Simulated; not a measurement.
# Polarisability and absorbance of two-dimensional MnH2O2 (model structure)

Aim: how much light one layer of MnH2O2 (model structure) absorbs, and at which energies. The cell was made here by substitution or stacking, whether or not such a phase is known.

Method: DFT, PBE+U, plane-wave PAW, default files, scalar-relativistic, independent-particle optical response without local fields.

### 1. Starting point

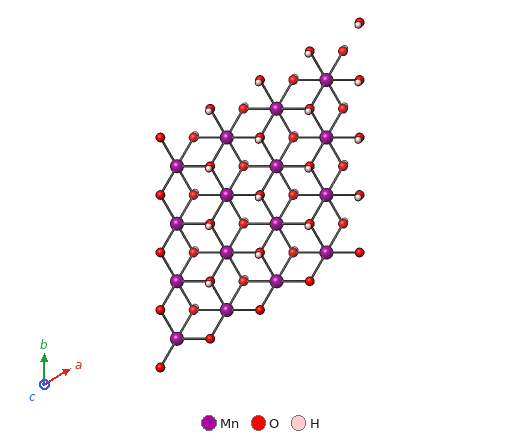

Start, viewed from above; manganese purple, oxygen red, hydrogen pink. 4×4×1 cells are drawn. Some periodic images of atoms are drawn too.

The cell holds 5 atoms: 1 Mn, 2 O and 2 H. Cell: a = 3.131 Å, b = 3.131 Å, c = 31.711 Å, α = 90.0°, β = 90.0°, γ = 60.0°. All Mg replaced by Mn in a single layer of MgH2O2. Vacuum lies along c. The height across the vacuum is the one that the program set for its solve, not the one typed.

### 2. Relaxation

The structure was built or cut out here, so it is relaxed before any spectrum is computed.

This step: DFT, PBE+U, plane-wave PAW, default files, scalar-relativistic, relaxation.

File input.yaml:

```yaml
crystal:
  lattice:
    - [3.13108537, 0.0, 0.0]
    - [1.56554269, 2.71159947, 0.0]
    - [0.0, 0.0, 19.9770838]
  atoms:
    - { symbol: Mn, position: [0.3333, 0.3333, 0.5], spin: 4.0 }
    - { symbol: O, position: [0.0, 0.0, 0.5520372] }
    - { symbol: O, position: [0.6666, 0.6666, 0.4479628] }
    - { symbol: H, position: [0.9717, 0.9717, 0.5990063] }
    - { symbol: H, position: [0.6949, 0.6949, 0.4009937] }
  periodic: [true, true, false]
magnetization:
  spin_polarized: true
kpoints:
  mp_grid: { grid: [10, 10, 1] }
scf:
  occupations: { method: fermi_dirac, width: 0.05 }
hamiltonian:
  xc: pbe
  pseudopotentials: { kind: paw }
  hubbard: [{ species: Mn, l: d, u_eff: 3.9 }]
output:
  forces: true
  stress: true
relax:
  f_tol: 0.02
  max_steps: 50
  cell: {}
```

Launch:

```
$ dft run input.yaml --threads 4 --pin off --max-ram 8192MiB --backend cpu --events-out ev --progress --plain --runs-dir out
```

Numbers of over 12 decimals in the logs are rounded to 6 here.

Log:

```text
Warning: crystal.periodic: the lattice vector that does not repeat stood 0.000° off the slab's normal, 19.977 Å along it as the deck builds it. The run solves the slab on a vector along the normal, 31.711 Å long, with every atom where it was (on the deck's vector they left 16.02 Å outside them, and the widest stretch free of ions among them is 1.04 Å). A fractional position that the run reports is one of the run's ce [...]
crystal.periodic: the lattice vector that does not repeat stood 0.000° off the slab's normal, 19.977 Å along it as the deck builds it. The run solves the slab on a vector along the normal, 31.711 Å long, with every atom where it was (on the deck's vector they left 16.02 Å outside them, and the widest stretch free of ions among them is 1.04 Å). A fractional position that the run reports is one of the run's cell, which [...]
Mn: projections on atomic orbitals take those of the free atom [Ne] 3s2 3p6 3d5 4s2, of charge +0.00 (hamiltonian.pseudopotentials.projection_atoms); the dataset's partial waves leave at most 9.0e-7 of an orbital's norm unspanned inside its sphere
O: projections on atomic orbitals take those of the free atom [He] 2s2 2p4, of charge +0.00 (hamiltonian.pseudopotentials.projection_atoms); the dataset's partial waves leave at most 1.9e-8 of an orbital's norm unspanned inside its sphere
H: projections on atomic orbitals take those of the free atom 1s1, of charge +0.00 (hamiltonian.pseudopotentials.projection_atoms); the dataset's partial waves leave at most 1.2e-11 of an orbital's norm unspanned inside its sphere
Engine: dft, x86_64-unknown-linux-gnu
Pseudopotentials: kind: paw
Pseudopotential: Mn, paw, valence charge 15, recommended cutoff 420 eV (normal), Mn.paw
Pseudopotential: O, paw, valence charge 6, recommended cutoff 420 eV (normal), O.paw
Pseudopotential: H, paw, valence charge 1, recommended cutoff 420 eV (normal), H.paw
Functional definition: PBE
  parameter kappa = 0.804
  parameter beta = 0.066725
  exchange = pbe_x(kappa = kappa, mu = beta*pi^2/3)
  correlation = pbe_c(beta = beta)
Crystal: 5 atoms, lattice volume = 269.238 Å³
Basis set: ecut = 420 eV, 5229 PW (Γ), exchange–correlation on 48×48×432 points (8 copies of the dense FFT grid, shifted against one another)
Bands: 22, of which v1, the nominal top of the filled ones, is band 15 counted from 1 (14 counted from 0)
Symmetry: 4 space group operations
Space group: C2/m (ITA 12), of the structure as read, at distance tolerance 6.5e-5 Å
Magnetic group: BNS 12.58 (UNI 65), of the structure as read, at distance tolerance 6.5e-5 Å
k-points: 31 of 100
Non-local potential: Mn, projectors of the file, l = 0: 3, l = 1: 2, l = 2: 3, l = 3: 1
Non-local potential: O, projectors of the file, l = 0: 2, l = 1: 2, l = 2: 1
Non-local potential: H, projectors of the file, l = 0: 2, l = 1: 1
PAW form: soft (Blöchl's): semilocal exchange-correlation on the pseudo side does not see the compensation charge
PAW one-centre angular grid: Mn, 590 points (default); XC on 64 Gauss nodes
PAW one-centre angular grid: O, 110 points (default); XC on 64 Gauss nodes
PAW one-centre angular grid: H, 110 points (default); XC on 64 Gauss nodes
Initial density: superposition of atomic densities (neutral atoms: chi_scale 0, normalization atom)
Starting moments: Σ|m| = 4 μB on 1 of 5 sites
Initial wavefunctions: pseudopotential atomic-orbital guess
Functional: x = pbe(κ = 0.804, μ = 0.219515), c = pbe(β = 0.066725)
SCF iter   1: F=—  HF=-5068.334851 eV  |F-HF|=—  |Δ(HF+E_count)|=         —  Δρ=4.55e-2 (↑4.55e-2 ↓3.59e-2)  dr2=1.23e1  dr2_m=1.55e0  M=5.000 μB ∫|m|=5.000 μB  β_m=1.00  ethr=3.10e-3  ⟨swp⟩=12.1  Hψ=10016  notcnv=0
preconditioner: auto → Resta (q_TF=auto, 1.882 Å⁻¹)  ε∞=1.4  [insulator: Δε(μ)=3.456 eV  Ē_g=15.604 eV  σ=0.050 eV  W_gap=1.00  n_scr=18 (ndim 8)  ℏωp=10.4 eV  f_vac=0.790  D(μ)=0.00/eV (n_scr^D=0)  ε∞_Penn≈1.4  vacuum switching on, ρ_ref=1.8e-2 e/Å³]
spin=Collinear: Resta preconditioning applied to the charge; magnetization (m = ρ↑ − ρ↓) channel mixes plain (no charge-response kernel on spin).
SCF iter   2: F=—  HF=-5064.945178 eV  |F-HF|=—  |Δ(HF+E_count)|=    3.39e0  Δρ=1.22e-2 (↑1.22e-2 ↓1.15e-2)  dr2=1.51e0  dr2_m=2.35e-3  M=5.000 μB ∫|m|=5.000 μB  β_m=0.30  ethr=3.10e-3  ⟨swp⟩=3.7  Hψ=3276  notcnv=0  defer=140
SCF iter   3: F=—  HF=-5064.745209 eV  |F-HF|=—  |Δ(HF+E_count)|=   2.00e-1  Δρ=7.98e-3 (↑7.45e-3 ↓7.98e-3)  dr2=2.60e-1  dr2_m=3.53e-3  M=5.000 μB ∫|m|=5.000 μB  β_m=0.30  ethr=3.10e-3  ⟨swp⟩=4.6  Hψ=3263  notcnv=0  defer=116
SCF iter   4: F=—  HF=-5064.766647 eV  |F-HF|=—  |Δ(HF+E_count)|=   2.14e-2  Δρ=2.11e-3 (↑2.08e-3 ↓2.11e-3)  dr2=2.51e-2  dr2_m=1.92e-3  M=5.000 μB ∫|m|=5.000 μB  β_m=0.30  ethr=8.96e-4  ⟨swp⟩=4.3  Hψ=2964  notcnv=0  defer=96
SCF iter   5: F=—  HF=-5064.804136 eV  |F-HF|=—  |Δ(HF+E_count)|=   3.75e-2  Δρ=7.53e-4 (↑7.53e-4 ↓7.18e-4)  dr2=1.94e-3  dr2_m=7.99e-4  M=5.000 μB ∫|m|=5.000 μB  β_m=0.30  ethr=8.67e-5  ⟨swp⟩=3.9  Hψ=2865  notcnv=0  defer=104
SCF iter   6: F=—  HF=-5064.824650 eV  |F-HF|=—  |Δ(HF+E_count)|=   2.05e-2  Δρ=4.45e-4 (↑3.48e-4 ↓4.45e-4)  dr2=2.93e-4  dr2_m=2.67e-4  M=5.000 μB ∫|m|=5.000 μB  β_m=1.00  ethr=6.68e-6  ⟨swp⟩=2.9  Hψ=2657  notcnv=0  defer=103
SCF iter   7: F=—  HF=-5064.836046 eV  |F-HF|=—  |Δ(HF+E_count)|=   1.14e-2  Δρ=1.79e-4 (↑1.79e-4 ↓1.16e-4)  dr2=2.00e-4  dr2_m=8.96e-6  M=5.000 μB ∫|m|=5.000 μB  β_m=0.30  ethr=1.01e-6  ⟨swp⟩=2.9  Hψ=2848  notcnv=0  defer=101
SCF iter   8: F=—  HF=-5064.840868 eV  |F-HF|=—  |Δ(HF+E_count)|=   4.82e-3  Δρ=9.94e-5 (↑9.94e-5 ↓7.99e-5)  dr2=5.68e-6  dr2_m=1.75e-5  M=5.000 μB ∫|m|=5.000 μB  β_m=0.30  ethr=6.90e-7  ⟨swp⟩=2.4  Hψ=2207  notcnv=0  defer=100
Mixer restart at iter 8: flushing history
spin-set hold released at iteration 8 (settled: charge residual and site-moment steps within their bounds): the magnetisation degrees of freedom join the quasi-Newton model from the next iteration; the mixer history was flushed
SCF iter   9: F=—  HF=-5064.843319 eV  |F-HF|=—  |Δ(HF+E_count)|=   2.45e-3  Δρ=1.13e-4 (↑1.13e-4 ↓8.30e-5)  dr2=4.43e-6  dr2_m=2.23e-5  M=5.000 μB ∫|m|=5.000 μB  β_m=0.65  ethr=1.96e-8  ⟨swp⟩=3.0  Hψ=2750  notcnv=0  defer=103
SCF iter  10: F=—  HF=-5064.845791 eV  |F-HF|=—  |Δ(HF+E_count)|=   2.47e-3  Δρ=5.67e-5 (↑3.55e-5 ↓5.67e-5)  dr2=1.47e-5  dr2_m=1.95e-6  M=5.000 μB ∫|m|=5.000 μB  β_m=0.63  ethr=1.53e-8  ⟨swp⟩=3.1  Hψ=3362  notcnv=0  defer=103
[...]
--- The result so far, ahead of a search for a lower minimum behind the relaxation; the run's own can be another ---
--- Relaxed structure (10 steps of the walk, 10 accepted, 2 SCFs on fresh bases) ---
  F+E_penalty+E_count = -5065.38856406 eV   max|allowed force component| = 1.522e-3 eV/Å   (the final SCF, on the basis selected at the relaxed cell)
  cell:  # Å, volume = 315.6563 Å³
    - [3.390325, 9.850436597119224e-5, 0]
    - [1.695248, 2.936058, 0]
    - [0, 0, 31.711429]
  atoms:
    - { symbol: Mn, position: [0.333300, 0.333300, 0.314982] }
    - { symbol: O, position: [-2.6613172354019034e-5, -2.6613172354018692e-5, 0.348667] }
    - { symbol: O, position: [0.666627, 0.666627, 0.281298] }
    - { symbol: H, position: [0.999969, 0.999969, 0.379153] }
    - { symbol: H, position: [0.666631, 0.666631, 0.250812] }
--- Search for a lower minimum behind the relaxation: the rows below count on from the relaxation's ---
SCF iter   1: F=—  HF=-5068.303300 eV  |F-HF|=—  |Δ(HF+E_count)|=         —  Δρ=3.90e-2 (↑3.90e-2 ↓3.37e-2)  dr2=1.22e1  dr2_m=1.31e0  M=5.000 μB ∫|m|=5.000 μB  β_m=1.00  ethr=3.10e-3  ⟨swp⟩=11.0  Hψ=9204  notcnv=0
preconditioner: auto → Resta (q_TF=auto, 1.833 Å⁻¹)  ε∞=1.4  [insulator: Δε(μ)=3.625 eV  Ē_g=14.559 eV  σ=0.050 eV  W_gap=1.00  n_scr=18 (ndim 8)  ℏωp=9.6 eV  f_vac=0.789  D(μ)=0.00/eV (n_scr^D=0)  ε∞_Penn≈1.4  vacuum switching on, ρ_ref=1.5e-2 e/Å³]
spin=Collinear: Resta preconditioning applied to the charge; magnetization (m = ρ↑ − ρ↓) channel mixes plain (no charge-response kernel on spin).
SCF iter   2: F=—  HF=-5064.997854 eV  |F-HF|=—  |Δ(HF+E_count)|=    3.31e0  Δρ=1.05e-2 (↑1.05e-2 ↓1.05e-2)  dr2=1.25e0  dr2_m=1.73e-3  M=5.000 μB ∫|m|=5.000 μB  β_m=1.00  ethr=3.10e-3  ⟨swp⟩=3.8  Hψ=3602  notcnv=0  defer=142
SCF iter   3: F=—  HF=-5065.132208 eV  |F-HF|=—  |Δ(HF+E_count)|=   1.34e-1  Δρ=7.14e-3 (↑7.14e-3 ↓7.11e-3)  dr2=2.88e-1  dr2_m=1.39e-4  M=5.000 μB ∫|m|=5.000 μB  β_m=1.00  ethr=3.10e-3  ⟨swp⟩=4.2  Hψ=2793  notcnv=0  defer=133
SCF iter   4: F=—  HF=-5065.232958 eV  |F-HF|=—  |Δ(HF+E_count)|=   1.01e-1  Δρ=1.33e-3 (↑1.33e-3 ↓1.23e-3)  dr2=1.56e-2  dr2_m=2.37e-4  M=5.000 μB ∫|m|=5.000 μB  β_m=1.00  ethr=9.91e-4  ⟨swp⟩=5.8  Hψ=3448  notcnv=0  defer=97
SCF iter   5: F=—  HF=-5065.313243 eV  |F-HF|=—  |Δ(HF+E_count)|=   8.03e-2  Δρ=6.04e-4 (↑6.04e-4 ↓5.34e-4)  dr2=2.86e-3  dr2_m=2.25e-4  M=5.000 μB ∫|m|=5.000 μB  β_m=1.00  ethr=5.40e-5  ⟨swp⟩=4.1  Hψ=3429  notcnv=0  defer=87
SCF iter   6: F=—  HF=-5065.349086 eV  |F-HF|=—  |Δ(HF+E_count)|=   3.58e-2  Δρ=2.75e-4 (↑2.75e-4 ↓2.00e-4)  dr2=2.70e-4  dr2_m=3.12e-5  M=5.000 μB ∫|m|=5.000 μB  β_m=1.00  ethr=9.87e-6  ⟨swp⟩=2.6  Hψ=2492  notcnv=0  defer=85
SCF iter   7: F=—  HF=-5065.368621 eV  |F-HF|=—  |Δ(HF+E_count)|=   1.95e-2  Δρ=1.51e-4 (↑1.51e-4 ↓1.22e-4)  dr2=2.01e-4  dr2_m=1.42e-6  M=5.000 μB ∫|m|=5.000 μB  β_m=1.00  ethr=9.30e-7  ⟨swp⟩=2.4  Hψ=2511  notcnv=0  defer=85
SCF iter   8: F=—  HF=-5065.378723 eV  |F-HF|=—  |Δ(HF+E_count)|=   1.01e-2  Δρ=8.33e-5 (↑8.33e-5 ↓5.80e-5)  dr2=4.90e-6  dr2_m=1.31e-5  M=5.000 μB ∫|m|=5.000 μB  β_m=0.30  ethr=6.92e-7  ⟨swp⟩=2.1  Hψ=2187  notcnv=0  defer=85
Mixer restart at iter 8: flushing history
spin-set hold released at iteration 8 (site moments contracting): the magnetisation degrees of freedom join the quasi-Newton model from the next iteration; the mixer history was flushed
SCF iter   9: F=—  HF=-5065.383702 eV  |F-HF|=—  |Δ(HF+E_count)|=   4.98e-3  Δρ=8.62e-5 (↑8.62e-5 ↓5.50e-5)  dr2=3.62e-6  dr2_m=1.38e-5  M=5.000 μB ∫|m|=5.000 μB  β_m=0.65  ethr=1.69e-8  ⟨swp⟩=3.0  Hψ=2692  notcnv=0  defer=81
SCF iter  10: F=—  HF=-5065.388564 eV  |F-HF|=—  |Δ(HF+E_count)|=   4.86e-3  Δρ=3.30e-5 (↑2.24e-5 ↓3.30e-5)  dr2=2.70e-6  dr2_m=1.54e-6  M=5.000 μB ∫|m|=5.000 μB  β_m=0.72  ethr=1.25e-8  ⟨swp⟩=3.0  Hψ=3242  notcnv=0  defer=81
SCF iter  11: F=—  HF=-5065.388565 eV  |F-HF|=—  |Δ(HF+E_count)|=   1.21e-6  Δρ=2.67e-5 (↑2.67e-5 ↓1.97e-5)  dr2=3.95e-6  dr2_m=4.03e-7  M=5.000 μB ∫|m|=5.000 μB  β_m=0.63  ethr=9.32e-9  ⟨swp⟩=2.9  Hψ=2420  notcnv=0  defer=81
SCF iter  12: F=—  HF=-5065.388564 eV  |F-HF|=—  |Δ(HF+E_count)|=   1.02e-6  Δρ=7.38e-6 (↑5.85e-6 ↓7.38e-6)  dr2=1.97e-7  dr2_m=7.46e-8  M=5.000 μB ∫|m|=5.000 μB  β_m=0.68  ethr=9.32e-9  ⟨swp⟩=2.5  Hψ=2246  notcnv=0  defer=81
SCF iter  13: F=-5065.388564 eV  HF=-5065.388564 eV  |F-HF|=3.39e-9  |Δ(HF+E_count)|=   6.54e-9  Δρ=1.20e-6 (↑4.80e-7 ↓1.20e-6)  dr2=4.56e-9  dr2_m=1.10e-9  M=5.000 μB ∫|m|=5.000 μB  ethr=3.45e-10  ⟨swp⟩=3.0  Hψ=2968  notcnv=0
SCF 1 converged in 13 iterations: F = -5065.388564 eV  dr2 = 4.56e-9
a single-point calculation of the run's input, under the relaxation's own `scf.mixing.negative_modes` where the relaxation goes by `scf.lower_state_search: light` itself or types `scf.max_iter`, was made at the relaxed geometry, from the atoms, in 13 SCF iterations in all. It converged +0.0 meV from the relaxation's final energy, with moments (4.31, 0.02, 0.02, 0.00, 0.00 Bohr magnetons, atom by atom), which does not count as lower, and the relaxation's result stands. No further magnetic order was relaxed to its end, and one can end lower (see `relax.adjacent_minimum`).
SCF converged after 8 iterations
an eigenvalue changed by more than its tolerance at an iteration that met the thresholds in force, so the SCF went on 1 time: the last check found none over its tolerance
Magnetization: 5.0000 μB (17.0000 up, 12.0000 down)
Absolute magnetization: 5.0003 μB (∫|ρ↑−ρ↓|, with the PAW one-centre terms)
Spin contamination: 0.0055 ħ² per cell (⟨S²⟩ above its minimum at these occupations)
Per-site moments (μB) at R_I (Å): [(4.313578, 0.919816), (0.024090, 0.398792), (0.024090, 0.398792), (0.00307235, 0.398792), (0.00307235, 0.398792)]
Free energy (F): -5065.388564 eV
Harris-Foulkes:  -5065.388564 eV  (|F-HF|=3.18e-11)
Internal energy: -5065.388564 eV  (E = F + TS)
E sigma→0 (E₀):  -5065.388564 eV
Fermi energy:    -2.339807 eV
--- Per-component energies (eV) ---
  E_band       = -667.435930
  E_kinetic    = 674.868518
  E_local      = -55404.991598  (includes V_loc(G=0)·N_el)
  E_nonlocal   = 355.449691
  E_hartree    = 27225.918787
  E_xc         = -274.427904
  E_vxc        = -350.413318  (∫ρ·V_xc dr)
  E_hubbard    = 0.419137  (on-site DFT+U / exact-exchange correction)
  E_vhub       = -9.291639  (the Hubbard potential's part of the band-sum identity)
  E_paw        = -1626.500193  (= ΣΔE_a)
  E_vpaw       = -384.897584  (= ΣTr[D̂ρ^β])
  E_aug_tail   = 0.002422  (compensation charges beyond the density's cutoff)
  E_ewald      = 23983.872577
  E_smearing   = -0.000000  (= −TS)
  E_closure    = 0.000000  (closes the sum)
  Σ components = -5065.388564   (vs F -5065.388564, Δ=0.00e0)
--- Forces (eV/Å), atoms counted from 1 ---
  atom   1  Mn     0.00000000     0.00000000     0.00000000
  atom   2  O     -0.00003128    -0.00001806     0.00152167
  atom   3  O      0.00003128     0.00001806    -0.00152167
  atom   4  H     -0.00001197    -0.00000691    -0.00081647
  atom   5  H      0.00001197     0.00000691     0.00081647
  max |Σ_I F_I| component: 0.00e0 eV/Å
--- 2D stress c σ (N/m, compression-positive) ---
        0.023871      -0.000948      -0.000000
       -0.000948       0.024965      -0.000000
       -0.000000      -0.000000       0.000000
  P = ½ c Tr σ = 0.0244 N/m
--- Relaxed structure (10 steps of the walk, 10 accepted, 2 SCFs on fresh bases) ---
  F+E_penalty+E_count = -5065.38856406 eV   max|allowed force component| = 1.522e-3 eV/Å   (the final SCF, on the basis selected at the relaxed cell)
  cell:  # Å, volume = 315.6563 Å³
    - [3.390325, 9.850436597119224e-5, 0]
    - [1.695248, 2.936058, 0]
    - [0, 0, 31.711429]
  atoms:
    - { symbol: Mn, position: [0.333300, 0.333300, 0.314982] }
    - { symbol: O, position: [-2.6613172354019034e-5, -2.6613172354018692e-5, 0.348667] }
    - { symbol: O, position: [0.666627, 0.666627, 0.281298] }
    - { symbol: H, position: [0.999969, 0.999969, 0.379153] }
    - { symbol: H, position: [0.666631, 0.666631, 0.250812] }
```

It took 50 s on 4 threads of Intel Xeon Platinum 8488C (Sapphire Rapids), shared host; peak memory 0.98 GiB; 3.1 min of CPU time.

With the open boundary the program solves in a cell lengthened to 31.7 Å along the normal; volumes below are of that cell.

The steps of the relaxation:

| step | energy less that of the first step (eV) | largest force component (eV/Å) | volume (Å³) |
| --- | --- | --- | --- |
| 1 | 0.0000 | 0.8582 | 269.24 |
| 2 | -0.3789 | 0.3617 | 286.83 |
| 3 | -0.4659 | 0.1962 | 304.51 |
| 4 | -0.4694 | 0.0498 | 307.26 |
| 5 | -0.4701 | 0.0181 | 307.26 |
| 6 | -0.4709 | 0.0860 | 307.14 |
| 7 | -0.4710 | 0.0003 | 307.24 |
| 8* | -0.5340 | 0.0097 | 307.24 |
| 9 | -0.5373 | 0.0058 | 313.11 |
| 10 | -0.5354 | 0.0014 | 316.25 |
| 11 | -0.5360 | 0.0002 | 315.66 |
| 12* | -0.5428 | 0.0015 | 315.66 |
| 12* | -0.5428 | 0.0015 | 315.66 |

Relaxation steps marked * repeat the geometry before them on a plane-wave basis chosen anew for their cell, so energy and pressure can jump there.

Forces are held to the 4 operations that the run works with; a distortion that breaks them can't arise in this run.

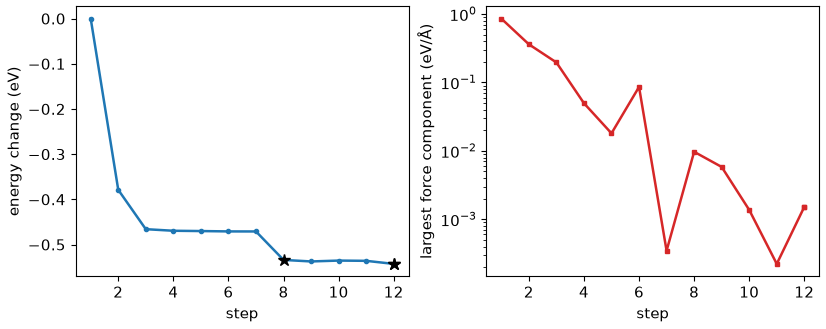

Energy and largest force along the relaxation. Stars mark steps on a basis chosen anew.

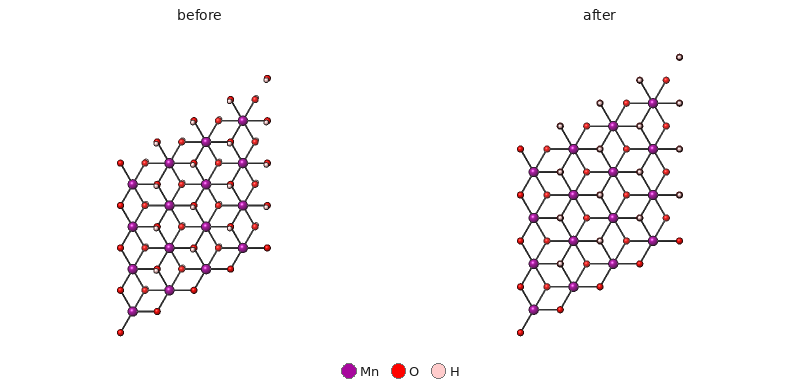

The structure before and after the relaxation, drawn at the same scale.

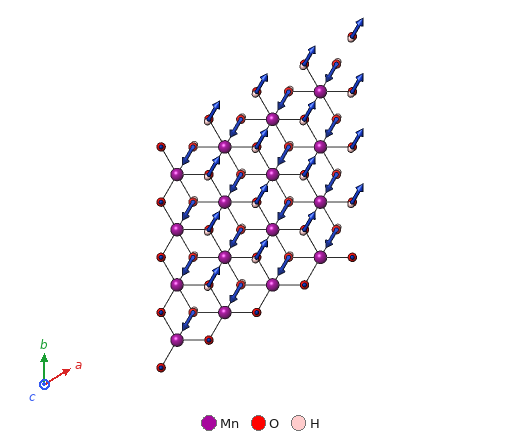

Displacements in the relaxation, exaggerated, measured against the changing cell; the longest in the cell stands for 0.18 Å. 4×4×1 cells are drawn. Some periodic images of atoms are drawn too.

| cell as run | before | after | change |
| --- | --- | --- | --- |
| a (Å) | 3.131 | 3.390 | +8.3 % |
| b (Å) | 3.131 | 3.390 | +8.3 % |

The atoms that moved most (Å, along periodic axes as changes of fractional coordinates times the final cell, across vacuum about the mean position):

| atom | dx | dy | dz | length |
| --- | --- | --- | --- | --- |
| H4 | 0.144 | 0.083 | 0.057 | 0.176 |
| H5 | -0.144 | -0.083 | -0.057 | 0.176 |
| O2 | 0.000 | 0.000 | 0.029 | 0.029 |
| O3 | 0.000 | 0.000 | -0.029 | 0.029 |

Final coordinates:

```xyz
5
Lattice="3.3903 0.0001 0.0000 1.6952 2.9361 0.0000 0.0000 0.0000 31.7114" Properties=species:S:1:pos:R:3
Mn    1.6950    0.9786    9.9885
O    -0.0001   -0.0001   11.0567
O     3.3902    1.9573    8.9204
H     5.0854    2.9361   12.0235
H     3.3902    1.9573    7.9536
```

The relaxation ends with a largest force component of 0.0015 eV/Å.

(Part 1 of 2 ends here.)

[Logs are printed without paths, hosts, clocks, repeated set-up lines and the standing remarks that a program may print on its own settings, such as how far it seeks lower states.]

[Hosts, paths, dates, database ids (printed as entryN), source tags and the programs' standing remarks are cut or masked in the printed files.]
